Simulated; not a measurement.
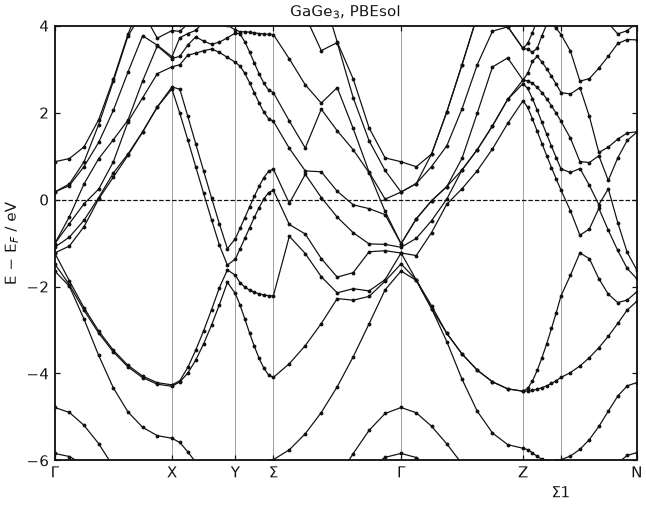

Band structure. Energies are counted from the Fermi level. The path runs straight from each named point to the next.

What lattice type does the k path imply?

A body-centred tetragonal lattice: the path Γ–X–Y–Σ–Γ–Z–Σ1–N runs through the special points of its Brillouin zone.

The material is GaGe$_{3}$, space group I4/mmm, 4 atoms in the primitive cell, strain xy of 0.04; a = 4.982 Å, c = 6.774 Å (tetragonal axes).

Method: PBEsol, all-electron LAPW, no spin polarisation, no spin-orbit coupling, 7×7×7 k mesh, Fermi-Dirac smearing of 0.05 eV.

Is there a gap at the Fermi level?

A metal: bands cross the Fermi level along this path.

Which levels at Γ lie nearest to the Fermi level?

At Γ the nearest levels lie 1.01 eV below and 0.17 eV above the Fermi level.

The cell is at −7 GPa in this functional. The cell comes from a database of computed structures, and whether it is the stable form of this composition wasn't checked. Bands are joined in order of energy, so crossings between the computed points show as kinks or gaps. In reduced coordinates of the cell that was run, X is (0, 0.5, 0.5), Y is (0.27, 0.5, 0.77), Σ is (0.385, 0.385, 0.77), Z is (−0.5, −0.5, 0), Σ1 is (−0.385, −0.385, 0.23) and N is (0, 0, 0.5).

The PBEsol band structure behind this (4 atoms in its input) took 20 s of wall time on 2 threads of Arm Neoverse V2, with a peak memory of 0.44 GiB. Launch command: `dft run input.yaml --threads 2 --pin off --max-ram 8192MiB --backend cpu --events-out ev --progress --plain --runs-dir out`. The host was shared, so the time is rough. The program was a development build.
